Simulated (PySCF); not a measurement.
Run report: C2H7N, single-point calculation

System: C2H7N, SMILES CCN.
Method: M06-L/cc-pVDZ, RKS (PySCF 2.14.0).

The geometry comes from this level: PBE0-D4/def2-TZVP.

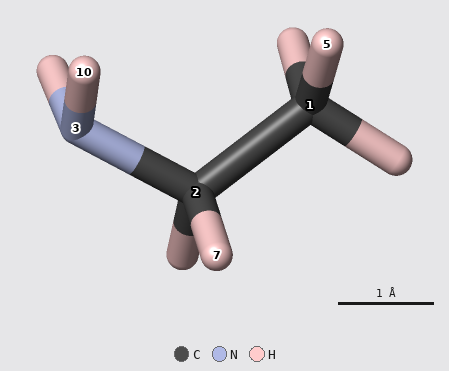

**Figure 1.** The structure (stick view, seen at a tilt; atoms are numbered from 1 in the order of the input).

Input file (calc.py):
```python
from pyscf import gto, dft

mol = gto.Mole()
mol.atom = '''
C     -1.485325     0.931635    -0.984736
C      0.149477    -1.233424    -0.034015
N      2.261624    -0.519486     1.571118
H     -3.029987     0.247365    -2.176209
H     -0.368119     2.265026    -2.102131
H     -2.318694     1.975709     0.593185
H      0.908769    -2.289403    -1.642739
H     -1.019129    -2.575319     1.021208
H      1.633101     0.417629     3.118426
H      3.425507     0.683703     0.641562
'''
mol.max_memory = 1860
mol.verbose = 4
mol.basis = 'cc-pvdz'
mol.unit = 'bohr'
mol.build()

calc0 = dft.RKS(mol)
calc0.xc = 'm06-l'
calc0.grids.level = 5
calc0.conv_tol = 1e-10
calc0.kernel()
if not calc0.converged:
    calc0 = calc0.newton().run(calc0.mo_coeff, calc0.mo_occ)

energy = calc0.e_tot
print('E = %.10f Eh' % energy)
```

Command:
```bash
OMP_NUM_THREADS=1 python calc.py
```

What the program printed:
```
PySCF version 2.14.0

[INPUT] num. atoms = 10
[INPUT] num. electrons = 26
[INPUT] charge = 0
[INPUT] spin (= nelec alpha-beta = 2S) = 0
[INPUT] symmetry False subgroup None
[INPUT] Mole.unit = bohr
[INPUT] Symbol           X                Y                Z      unit          X                Y                Z       unit  Magmom
[INPUT]  1 C     -0.786000140810   0.493000010895  -0.521099849973 AA   -1.485325000000   0.931635000000  -0.984736000000 Bohr   0.0
[INPUT]  2 C      0.079099821957  -0.652699872202  -0.017999962829 AA    0.149477000000  -1.233424000000  -0.034015000000 Bohr   0.0
[INPUT]  3 N      1.196799880470  -0.274900152592   0.831399841266 AA    2.261624000000  -0.519486000000   1.571118000000 Bohr   0.0
[INPUT]  4 H     -1.603400069784   0.130899920779  -1.151600208999 AA   -3.029987000000   0.247365000000  -2.176209000000 Bohr   0.0
[INPUT]  5 H     -0.194800185707   1.198600141341  -1.112399819568 AA   -0.368119000000   2.265026000000  -2.102131000000 Bohr   0.0
[INPUT]  6 H     -1.227000023897   1.045500178210   0.313899983860 AA   -2.318694000000   1.975709000000   0.593185000000 Bohr   0.0
[INPUT]  7 H      0.480899844791  -1.211499894212  -0.869300042290 AA    0.908769000000  -2.289403000000  -1.642739000000 Bohr   0.0
[INPUT]  8 H     -0.539299841788  -1.362800125649   0.540400001209 AA   -1.019129000000  -2.575319000000   1.021208000000 Bohr   0.0
[INPUT]  9 H      0.864199832331   0.220999749419   1.650199973140 AA    1.633101000000   0.417629000000   3.118426000000 Bohr   0.0
[INPUT] 10 H      1.812700240247   0.361800046638   0.339499989792 AA    3.425507000000   0.683703000000   0.641562000000 Bohr   0.0

nuclear repulsion = 83.0578096351376
number of shells = 36
number of NR pGTOs = 127
number of NR cGTOs = 77
basis = cc-pvdz
ecp = {}

******** <class 'pyscf.dft.rks.RKS'> ********
method = RKS
initial guess = minao
damping factor = 0
level_shift factor = 0
DIIS = <class 'pyscf.scf.diis.CDIIS'>
diis_start_cycle = 1
diis_space = 8
diis_damp = 0
SCF conv_tol = 1e-10
SCF conv_tol_grad = None
SCF max_cycles = 50
direct_scf = True
direct_scf_tol = 1e-13
XC library pyscf.dft.libxc version 7.0.0
    S. Lehtola, C. Steigemann, M. J.T. Oliveira, and M. A.L. Marques.,  SoftwareX 7, 1–5 (2018)
XC functionals = m06-l
    Y. Zhao and D. G. Truhlar.,  Theor. Chem. Acc. 120, 215 (2008)
radial grids:
    Treutler-Ahlrichs [JCP 102, 346 (1995); DOI:10.1063/1.469408] (M4) radial grids

becke partition: Becke, JCP 88, 2547 (1988); DOI:10.1063/1.454033
pruning grids: <function nwchem_prune>
grids dens level: 5
symmetrized grids: False
atomic radii adjust function: <function treutler_atomic_radii_adjust>
small_rho_cutoff = 0
Set gradient conv threshold to 1e-05
Initial guess from minao.
tot grids = 292856
init E= -135.13749771125
  HOMO = -0.305690493214752  LUMO = 0.0252220623209407  gap/eV = 9.00459
cycle= 1 E= -135.095269738947  delta_E= 0.0422  |g|= 0.487  |ddm|= 2.69
  HOMO = -0.0915106076604486  LUMO = 0.100568206613556  gap/eV = 5.22673
cycle= 2 E= -135.043679145083  delta_E= 0.0516  |g|= 0.672  |ddm|= 1.04
  HOMO = -0.197361501276788  LUMO = 0.0712251336901457  gap/eV = 7.30861
cycle= 3 E= -135.155763345515  delta_E= -0.112  |g|= 0.045  |ddm|= 0.652
  HOMO = -0.192918703966372  LUMO = 0.0729576960742593  gap/eV = 7.23487
cycle= 4 E= -135.156152772119  delta_E= -0.000389  |g|= 0.0193  |ddm|= 0.0489
  HOMO = -0.194729495875145  LUMO = 0.0731337366437286  gap/eV = 7.28893
cycle= 5 E= -135.156236647936  delta_E= -8.39e-05  |g|= 0.00583  |ddm|= 0.0193
  HOMO = -0.194252751586342  LUMO = 0.073086845399589  gap/eV = 7.27468
cycle= 6 E= -135.156244334033  delta_E= -7.69e-06  |g|= 0.00131  |ddm|= 0.00577
  HOMO = -0.194254242393626  LUMO = 0.0731330893332696  gap/eV = 7.27598
cycle= 7 E= -135.156244722742  delta_E= -3.89e-07  |g|= 0.000424  |ddm|= 0.00122
  HOMO = -0.194241327656497  LUMO = 0.0731393681475816  gap/eV = 7.27580
cycle= 8 E= -135.156244763043  delta_E= -4.03e-08  |g|= 9.75e-05  |ddm|= 0.000387
  HOMO = -0.194242440654055  LUMO = 0.073137467776164  gap/eV = 7.27578
cycle= 9 E= -135.156244765776  delta_E= -2.73e-09  |g|= 9.24e-06  |ddm|= 0.000116
  HOMO = -0.194240875018602  LUMO = 0.0731379948994593  gap/eV = 7.27575
cycle= 10 E= -135.156244765805  delta_E= -2.92e-11  |g|= 1.19e-06  |ddm|= 1.52e-05
  HOMO = -0.194241013520624  LUMO = 0.0731380317167796  gap/eV = 7.27575
```

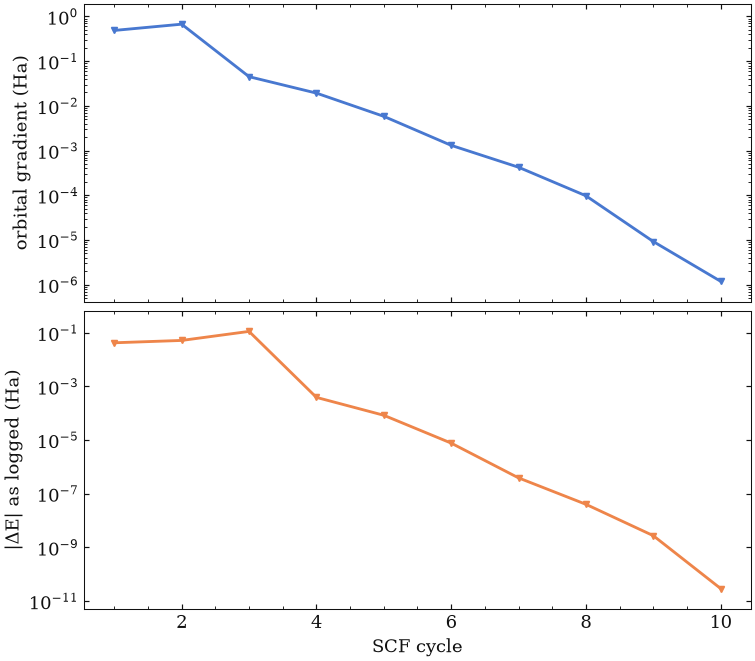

**Figure 2.** Convergence of the self-consistent field: orbital gradient and size of the energy change against the SCF cycle. The residual falls almost steadily, with no more than small rises.

```
Extra cycle  E= -135.156244765805  delta_E= 3.41e-13  |g|= 9.73e-07  |ddm|= 2.17e-06
converged SCF energy = -135.156244765805
E = -135.1562447658 Eh
```

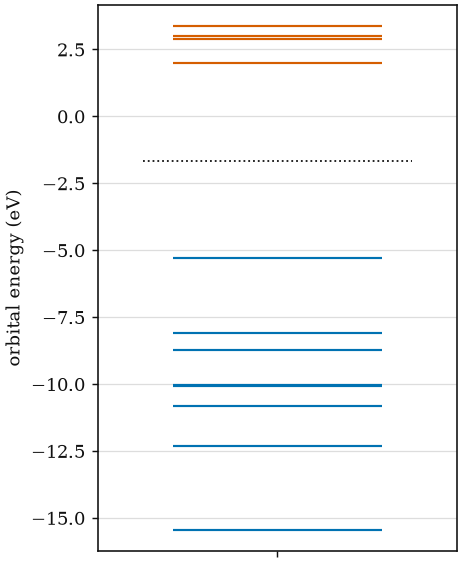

**Figure 3.** Orbital energies near the frontier; the dotted line parts filled from empty levels, and levels within 0.02 eV of each other stand side by side. Highest filled −5.29 eV, lowest empty 1.99 eV, 7.28 eV apart.

Summary:

- outcome: converged
- total energy: −135.156245 hartree
- basis functions: 77
- HOMO: −5.29 eV
- LUMO: 1.99 eV
- dipole moment: 1.17 D
- hardware: 1 thread of Arm Neoverse V2, 24 GiB of memory available, shared host
- wall time: 27 s
- peak memory: 0.42 GiB
